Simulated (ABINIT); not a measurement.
# CaF₂: electron bands

Fluorite (CaF₂) in the cubic space group Fm3̄m, with a = 5.462 Å. The bands below were computed with PBE in ABINIT (a plane-wave cutoff of 980 eV). Dots are the computed points. Zero is the top of the valence band.

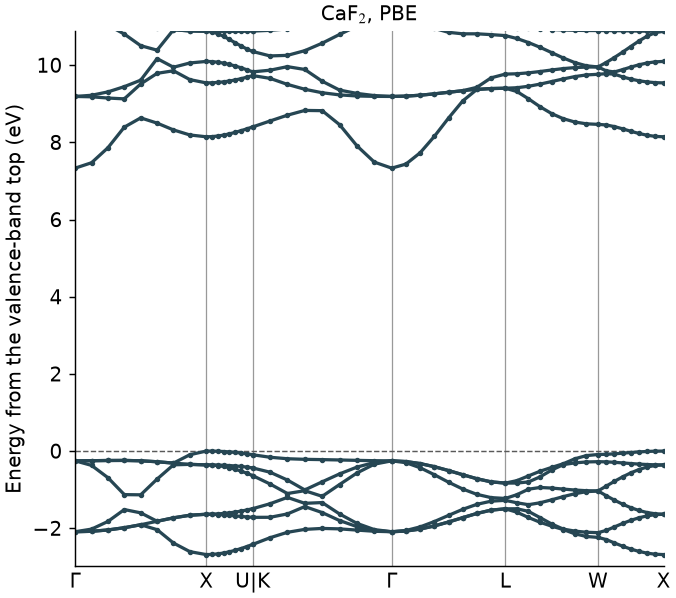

## Exercises

1. Where on the path does the valence band peak?
2. Where is the bottom of the conduction band?
3. Is the gap on this path direct, and how large is it?

## Answers

1. At X.
2. At Γ.
3. Indirect, 7.33 eV; the smallest vertical gap is 7.58 eV.

PBE as a rule gives too small a gap, so the measured one is probably larger.

Measured cost of this study's runs, whether or not they are used above (ABINIT, PBE, CaF2, 3 atoms, cutoff 36 Ha), all on 4 MPI ranks of Intel Xeon Platinum 8259CL at 2.50GHz (Skylake/Cascade Lake), shared host:

| run | k-mesh | wall time |
| --- | --- | --- |
| SCF | 6×6×6 | 22 s |
| bands | – | 28 s |

Each time is that of one step. Some steps read the files of earlier runs, which need not all be listed here.
